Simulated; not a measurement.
Geometry relaxation, with input and output: HgTe (part 1 of 2)

- system: HgTe (6 atoms in the cell)
- method: DFT PBE, scalar-relativistic, plane waves, PAW, no spin polarisation

The structure derives from a Materials Project entry. It belongs to a series of runs on one base structure; here: structure listed in a database for this formula (P3_221, No. 154).

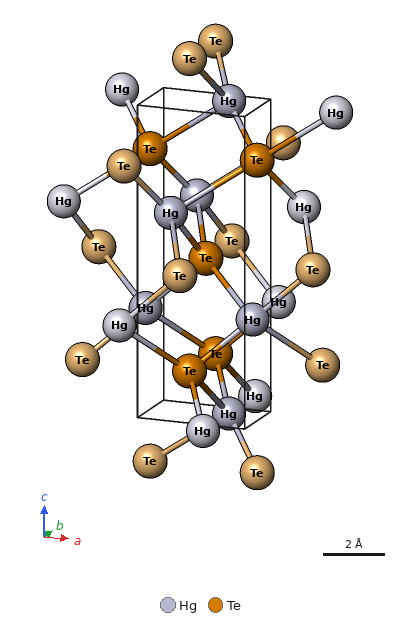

*The input geometry (ball-and-stick view of the cell of the calculation, seen slightly off an axis; neighbours outside the cell are drawn fainter).*

Near neighbours in the crystal (not all of them lie inside the picture): Hg has 4 Te at 2.72 to 3.34 Å; Te has 4 Hg at 2.72 to 3.34 Å.

### Key numbers

| quantity | value |
| --- | --- |
| outcome | converged |
| space group (tolerance 0.01 Å) | P3₂21 (154) |
| electrons treated | 108 |
| free energy | −62380.9083 eV |
| Fermi energy | 8.891 eV |
| gap on the k-point mesh | 0.62 eV |
| pressure | 0.01 GPa |
| final volume | 202.04 Å³ |
| largest force (length of the vector) at the end | 0.001 eV/Å |
| final cell | a = 4.732 Å, b = 4.732 Å, c = 10.421 Å, α = 90.00°, β = 90.00°, γ = 120.00° |
| hardware | 1 thread of Arm Neoverse V2, 24 GiB of memory available, shared host |
| wall time | 2.1 min |
| peak memory | 0.54 GiB |

### Notes

Spin–orbit coupling is left out, which matters for Hg.

### Input file
```yaml
crystal:
  lattice:
    - [4.6629258666, 0.0, 0.0]
    - [-2.3314629333, 4.0382122564, 0.0]
    - [0.0, 0.0, 10.4080035]
  atoms:
    - { symbol: Hg, position: [0.68831917, 0.68831917, 0.0] }
    - { symbol: Hg, position: [0.31168083, 0.0, 0.66666667] }
    - { symbol: Hg, position: [0.0, 0.31168083, 0.33333333] }
    - { symbol: Te, position: [0.5137172, 0.5137172, 0.5] }
    - { symbol: Te, position: [0.4862828, 0.0, 0.16666667] }
    - { symbol: Te, position: [0.0, 0.4862828, 0.83333333] }
basis:
  ecutwfc: 420
kpoints:
  mp_grid: { grid: [6, 6, 4] }
hamiltonian:
  xc: pbe
scf:
  occupations: { method: gaussian, width: 0.02 }
output:
  forces: true
  stress: true
  eigenvalues: true
  write_density: true
  write_potential: true
  elf: true
  volumetric_format: npy
relax:
  adjacent_minimum: "off"
  f_tol: 0.01
  max_steps: 80
  cell: { stress_tol: 0.05 }
```

Command:
```bash
dft run input.yaml --threads 1 --pin off --max-ram 2560MiB --backend cpu --events-out ev --progress --plain --runs-dir out
```

### Log
```
Engine: dft, aarch64-unknown-linux-gnu
Pseudopotentials: kind: paw
Pseudopotential: Hg, paw, valence charge 20, recommended cutoff 420 eV (normal), Hg.paw
Pseudopotential: Te, paw, valence charge 16, recommended cutoff 420 eV (normal), Te.paw
Functional definition: PBE
  parameter kappa = 0.804
  parameter beta = 0.06672455060314922
  exchange = pbe_x(kappa = kappa, mu = beta*pi^2/3)
  correlation = pbe_c(beta = beta)
Crystal: 6 atoms, lattice volume = 195.982 Å³
Basis set: ecut = 420 eV, 3809 PW (Γ), exchange–correlation on 64×64×144 points (8 copies of the dense FFT grid, shifted against one another)
Bands: 65, of which v1, the nominal top of the filled ones, is band 54 counted from 1 (53 counted from 0)
Symmetry: 6 space group operations
Space group: P3221 (ITA 154), of the structure as read, at distance tolerance 5.8e-5 Å
k-points: 24 of 144 (time reversal used)
Non-local potential: Hg, projectors of the file, l = 0: 3, l = 1: 2, l = 2: 2, l = 3: 1
Non-local potential: Te, projectors of the file, l = 0: 2, l = 1: 2, l = 2: 2, l = 3: 2
PAW form: soft (Blöchl's): semilocal exchange-correlation on the pseudo side does not see the compensation charge
PAW one-centre angular grid: Hg, 590 points (default); XC on 64 Gauss nodes
PAW one-centre angular grid: Te, 590 points (default); XC on 64 Gauss nodes
Initial density: superposition of atomic densities (neutral atoms: chi_scale 0, normalization atom), corrected by the library's trained network
Initial wavefunctions: pseudopotential atomic-orbital guess
Functional: x = pbe(κ = 0.804, μ = 0.2195149727645171), c = pbe(β = 0.06672455060314922)
SCF iter   1: F=—  HF=-62380.885379 eV  |F-HF|=—  |Δ(HF+E_count)|=         —  Δρ=1.18e-3  dr2=3.05e-3  ethr=1.77e-3  ⟨swp⟩=6.8  Hψ=6190  notcnv=0  defer=10
preconditioner: auto → Resta (q_TF=auto, 2.470 Å⁻¹)  ε∞=4.8  [insulator: Δε(μ)=0.694 eV  Ē_g=10.020 eV  σ=0.020 eV  W_gap=1.00  n_scr=50 (ndim 8)  ℏωp=19.5 eV  f_vac=0.072  D(μ)=0.00/eV (n_scr^D=0)  ε∞_Penn≈4.8]
SCF iter   2: F=—  HF=-62380.887195 eV  |F-HF|=—  |Δ(HF+E_count)|=   1.82e-3  Δρ=6.04e-4  dr2=5.81e-4  ethr=2.82e-6  ⟨swp⟩=3.1  Hψ=3234  notcnv=0  defer=105
SCF iter   3: F=—  HF=-62380.887655 eV  |F-HF|=—  |Δ(HF+E_count)|=   4.60e-4  Δρ=2.10e-4  dr2=9.76e-5  ethr=5.38e-7  ⟨swp⟩=2.5  Hψ=2288  notcnv=0  defer=105
SCF iter   4: F=—  HF=-62380.887897 eV  |F-HF|=—  |Δ(HF+E_count)|=   2.41e-4  Δρ=5.21e-5  dr2=6.54e-6  ethr=9.03e-8  ⟨swp⟩=2.0  Hψ=2098  notcnv=0  defer=105
SCF iter   5: F=—  HF=-62380.887901 eV  |F-HF|=—  |Δ(HF+E_count)|=   4.68e-6  Δρ=1.76e-5  dr2=7.33e-7  ethr=6.05e-9  ⟨swp⟩=2.0  Hψ=2097  notcnv=0  defer=105
SCF iter   6: F=-62380.887902 eV  HF=-62380.887902 eV  |F-HF|=2.07e-8  |Δ(HF+E_count)|=   5.43e-7  Δρ=4.92e-6  dr2=4.85e-8  ethr=9.26e-11  ⟨swp⟩=15.7  Hψ=12010  notcnv=0
SCF 1 converged in 6 iterations: F = -62380.887902 eV  dr2 = 4.85e-8
  greatest PAW one-centre occupation: 1.000 electrons in one spin orbital (limit 2), on the Hg atom at site 2 (counted from 0), in its partial waves of l = 0
relax step   1: F+E_penalty+E_count = -62380.88790199 eV  Δ(F+E_penalty+E_count) = +0.000e0 eV  max|allowed force component| = 1.409e-1 eV/Å  Δτ_max = 0.0000 Å  P = +1.086 GPa  Ω = 195.982 Å³  (6 SCF iters, dr2 threshold 1.00e-7 eV, accepted)
Crystal: 6 atoms, lattice volume = 205.527 Å³
Basis set: ecut = 420 eV, 4025 PW (Γ), exchange–correlation on 64×64×144 points (8 copies of the dense FFT grid, shifted against one another)
Initial density: handed on by an earlier stage of this run
Initial wavefunctions: those handed on with the density
iter 1 solved again at ethr=6.40e-6 eV; its pass at ethr=3.10e-3 eV (dr2=6.91e-3 eV) is discarded
SCF iter   1: F=—  HF=-62380.900383 eV  |F-HF|=—  |Δ(HF+E_count)|=         —  Δρ=1.90e-3  dr2=8.11e-3  ethr=6.40e-6  ⟨swp⟩=3.3  Hψ=7445  notcnv=0
preconditioner: auto → Resta (q_TF=auto, 2.451 Å⁻¹)  ε∞=4.7  [insulator: Δε(μ)=0.560 eV  Ē_g=9.855 eV  σ=0.020 eV  W_gap=1.00  n_scr=50 (ndim 8)  ℏωp=19.0 eV  f_vac=0.086  D(μ)=0.00/eV (n_scr^D=0)  ε∞_Penn≈4.7]
SCF iter   2: F=—  HF=-62380.898485 eV  |F-HF|=—  |Δ(HF+E_count)|=   1.90e-3  Δρ=8.26e-4  dr2=1.18e-3  ethr=6.40e-6  ⟨swp⟩=2.0  Hψ=2015  notcnv=0
SCF iter   3: F=—  HF=-62380.898364 eV  |F-HF|=—  |Δ(HF+E_count)|=   1.21e-4  Δρ=2.60e-4  dr2=1.01e-4  ethr=1.09e-6  ⟨swp⟩=2.0  Hψ=2027  notcnv=0
SCF iter   4: F=—  HF=-62380.898532 eV  |F-HF|=—  |Δ(HF+E_count)|=   1.69e-4  Δρ=4.66e-5  dr2=5.88e-6  ethr=9.35e-8  ⟨swp⟩=2.0  Hψ=2207  notcnv=0
SCF iter   5: F=-62380.898537 eV  HF=-62380.898536 eV  |F-HF|=4.13e-7  |Δ(HF+E_count)|=   4.08e-6  Δρ=1.42e-5  dr2=4.45e-7  ethr=5.56e-10  ⟨swp⟩=13.0  Hψ=12321  notcnv=0
SCF 2 converged in 5 iterations: F = -62380.898537 eV  dr2 = 4.45e-7
relax step   2: F+E_penalty+E_count = -62380.89853677 eV  Δ(F+E_penalty+E_count) = -1.063e-2 eV  max|allowed force component| = 8.925e-2 eV/Å  Δτ_max = 0.0316 Å  P = -0.624 GPa  Ω = 205.527 Å³  energy of the carried Pulay correction = -1.965e-3 eV  (5 SCF iters, dr2 threshold 6.00e-7 eV, accepted)
Crystal: 6 atoms, lattice volume = 202.218 Å³
Basis set: ecut = 420 eV, 3929 PW (Γ), exchange–correlation on 64×64×144 points (8 copies of the dense FFT grid, shifted against one another)
iter 1 solved again at ethr=7.41e-7 eV; its pass at ethr=3.10e-3 eV (dr2=8.00e-4 eV) is discarded
SCF iter   1: F=—  HF=-62380.906880 eV  |F-HF|=—  |Δ(HF+E_count)|=         —  Δρ=6.19e-4  dr2=8.27e-4  ethr=7.41e-7  ⟨swp⟩=3.1  Hψ=7812  notcnv=0
preconditioner: auto → Resta (q_TF=auto, 2.457 Å⁻¹)  ε∞=4.8  [insulator: Δε(μ)=0.615 eV  Ē_g=9.887 eV  σ=0.020 eV  W_gap=1.00  n_scr=50 (ndim 8)  ℏωp=19.2 eV  f_vac=0.080  D(μ)=0.00/eV (n_scr^D=0)  ε∞_Penn≈4.8]
SCF iter   2: F=—  HF=-62380.906683 eV  |F-HF|=—  |Δ(HF+E_count)|=   1.96e-4  Δρ=2.66e-4  dr2=1.14e-4  ethr=7.41e-7  ⟨swp⟩=2.0  Hψ=1959  notcnv=0
SCF iter   3: F=—  HF=-62380.906815 eV  |F-HF|=—  |Δ(HF+E_count)|=   1.32e-4  Δρ=8.48e-5  dr2=9.05e-6  ethr=1.05e-7  ⟨swp⟩=2.0  Hψ=2062  notcnv=0
SCF iter   4: F=-62380.906818 eV  HF=-62380.906818 eV  |F-HF|=2.60e-7  |Δ(HF+E_count)|=   2.76e-6  Δρ=1.28e-5  dr2=4.14e-7  ethr=5.56e-10  ⟨swp⟩=10.0  Hψ=11959  notcnv=0
SCF 3 converged in 4 iterations: F = -62380.906818 eV  dr2 = 4.14e-7
relax step   3: F+E_penalty+E_count = -62380.90681825 eV  Δ(F+E_penalty+E_count) = -8.281e-3 eV  max|allowed force component| = 9.539e-3 eV/Å  Δτ_max = 0.0101 Å  P = -0.048 GPa  Ω = 202.218 Å³  energy of the carried Pulay correction = -1.295e-3 eV  (4 SCF iters, dr2 threshold 6.00e-7 eV, accepted)
Crystal: 6 atoms, lattice volume = 202.043 Å³
Basis set: ecut = 420 eV, 3953 PW (Γ), exchange–correlation on 64×64×144 points (8 copies of the dense FFT grid, shifted against one another)
iter 1 solved again at ethr=1.14e-7 eV; its pass at ethr=3.10e-3 eV (dr2=1.23e-4 eV) is discarded
SCF iter   1: F=—  HF=-62380.907007 eV  |F-HF|=—  |Δ(HF+E_count)|=         —  Δρ=9.75e-5  dr2=1.63e-5  ethr=1.14e-7  ⟨swp⟩=3.1  Hψ=6841  notcnv=0
preconditioner: auto → Resta (q_TF=auto, 2.458 Å⁻¹)  ε∞=4.8  [insulator: Δε(μ)=0.619 eV  Ē_g=9.900 eV  σ=0.020 eV  W_gap=1.00  n_scr=50 (ndim 8)  ℏωp=19.2 eV  f_vac=0.080  D(μ)=0.00/eV (n_scr^D=0)  ε∞_Penn≈4.8]
SCF iter   2: F=—  HF=-62380.907126 eV  |F-HF|=—  |Δ(HF+E_count)|=   1.19e-4  Δρ=5.60e-5  dr2=5.80e-6  ethr=1.51e-8  ⟨swp⟩=1.0  Hψ=1560  notcnv=0
SCF iter   3: F=—  HF=-62380.907127 eV  |F-HF|=—  |Δ(HF+E_count)|=   7.11e-7  Δρ=1.03e-5  dr2=3.16e-7  ethr=5.37e-9  ⟨swp⟩=2.0  Hψ=2208  notcnv=0
SCF iter   4: F=-62380.907127 eV  HF=-62380.907127 eV  |F-HF|=2.72e-8  |Δ(HF+E_count)|=   1.13e-7  Δρ=3.39e-6  dr2=2.54e-8  ethr=3.86e-11  ⟨swp⟩=8.4  Hψ=10446  notcnv=0
SCF 4 converged in 4 iterations: F = -62380.907127 eV  dr2 = 2.54e-8
  greatest PAW one-centre occupation: 1.000 electrons in one spin orbital (limit 2), on the Hg atom at site 1 (counted from 0), in its partial waves of l = 0
relax step   4: F+E_penalty+E_count = -62380.90712726 eV  Δ(F+E_penalty+E_count) = -3.090e-4 eV  max|allowed force component| = 1.481e-3 eV/Å  Δτ_max = 0.0007 Å  P = +0.011 GPa  Ω = 202.043 Å³  energy of the carried Pulay correction = -1.259e-3 eV  (4 SCF iters, dr2 threshold 4.17e-8 eV, accepted)
Initial wavefunctions: pseudopotential atomic-orbital guess (no wavefunctions were taken with the density)
iter 1 solved again at ethr=4.03e-7 eV; its pass at ethr=3.10e-3 eV (dr2=4.36e-4 eV) is discarded
SCF iter   1: F=—  HF=-62380.904561 eV  |F-HF|=—  |Δ(HF+E_count)|=         —  Δρ=2.64e-4  dr2=4.24e-6  ethr=4.03e-7  ⟨swp⟩=4.0  Hψ=10390  notcnv=0
preconditioner: auto → Resta (q_TF=auto, 2.458 Å⁻¹)  ε∞=4.8  [insulator: Δε(μ)=0.619 eV  Ē_g=9.901 eV  σ=0.020 eV  W_gap=1.00  n_scr=50 (ndim 8)  ℏωp=19.2 eV  f_vac=0.080  D(μ)=0.00/eV (n_scr^D=0)  ε∞_Penn≈4.8]
SCF iter   2: F=—  HF=-62380.907408 eV  |F-HF|=—  |Δ(HF+E_count)|=   2.85e-3  Δρ=1.33e-4  dr2=9.78e-7  ethr=3.93e-9  ⟨swp⟩=2.0  Hψ=2203  notcnv=0
SCF iter   3: F=—  HF=-62380.908336 eV  |F-HF|=—  |Δ(HF+E_count)|=   9.28e-4  Δρ=9.22e-6  dr2=1.23e-8  ethr=9.05e-10  ⟨swp⟩=2.0  Hψ=2202  notcnv=0
SCF iter   4: F=—  HF=-62380.908340 eV  |F-HF|=—  |Δ(HF+E_count)|=   4.11e-6  Δρ=8.96e-7  dr2=1.62e-9  ethr=1.14e-11  ⟨swp⟩=2.0  Hψ=2575  notcnv=0
SCF iter   5: F=—  HF=-62380.908340 eV  |F-HF|=—  |Δ(HF+E_count)|=   1.12e-8  Δρ=3.74e-7  dr2=4.30e-10  ethr=1.50e-12  ⟨swp⟩=2.0  Hψ=1984  notcnv=0
SCF iter   6: F=-62380.908340 eV  HF=-62380.908340 eV  |F-HF|=2.91e-11  |Δ(HF+E_count)|=   2.40e-9  Δρ=8.67e-8  dr2=2.21e-11  ethr=1.00e-12  ⟨swp⟩=5.0  Hψ=7287  notcnv=0
SCF 5 converged in 6 iterations: F = -62380.908340 eV  dr2 = 2.21e-11
relax step   5: F+E_penalty+E_count = -62380.90834044 eV  Δ(F+E_penalty+E_count) = -1.213e-3 eV  max|allowed force component| = 1.491e-3 eV/Å  Δτ_max = 0.0000 Å  P = +0.007 GPa  Ω = 202.043 Å³  stress off target by 2.90e-2 GPa  SCF on the basis re-selected at this cell (its energy is not comparable with the rows above)  (6 SCF iters)
```

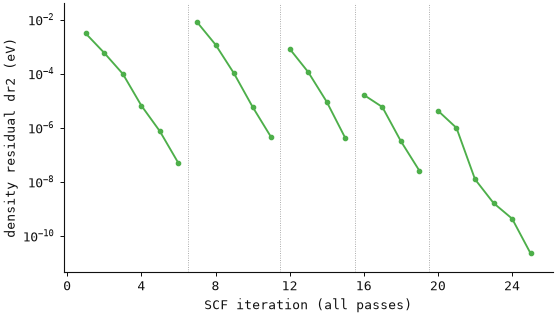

*Convergence of the self-consistent field: density residual dr2 against the SCF iteration. The dotted lines part the SCF passes of the relaxation: geometry steps, rejected trials and re-solves on a re-selected basis.*

The 5 passes take 4 to 6 iterations each, 25 in all.

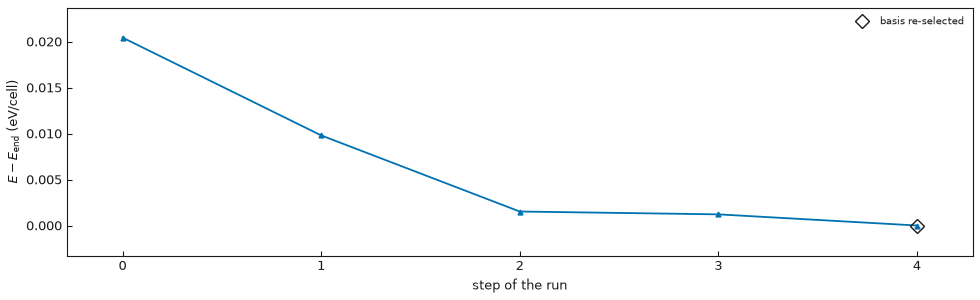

*Progress of the relaxation, step by step (the first geometry is step 0 here and step 1 in the log).*

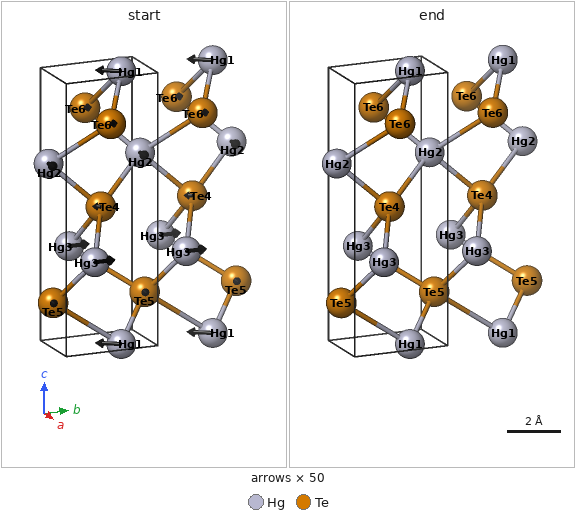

*Before (left) and after (right) the relaxation, at one scale (ball-and-stick view of the cell of the calculation, repeated 1 × 2 × 1, seen slightly off an axis). The black arrows give the displacements (without the part carried along by the change of the cell), magnified 50 times.*

Over 3 geometry steps the energy falls by 19.2 meV per cell of the calculation. The largest force component goes from 0.14 to 0.0015 eV/Å. Pressure: 1.09 GPa at the start and 0.01 GPa at the end. The largest moves relative to the cell, 0.021 Å, are those of Hg1, Hg2 and Hg3. By element the largest moves are Hg 0.021 Å, Te 0.007 Å. Cell: a = b 4.663 → 4.732 Å (+1.5 %), c 10.408 → 10.421 Å (+0.1 %). Volume +3.1 %. Among the contacts that change: Hg1–Te5 3.343 → 3.368 Å. The space group stays P3_221 (No. 154). A last SCF at the same geometry on a re-selected plane-wave basis shifts the energy by −1.2 meV per cell of the calculation. (Atoms are counted from 1 in the order of the input.)
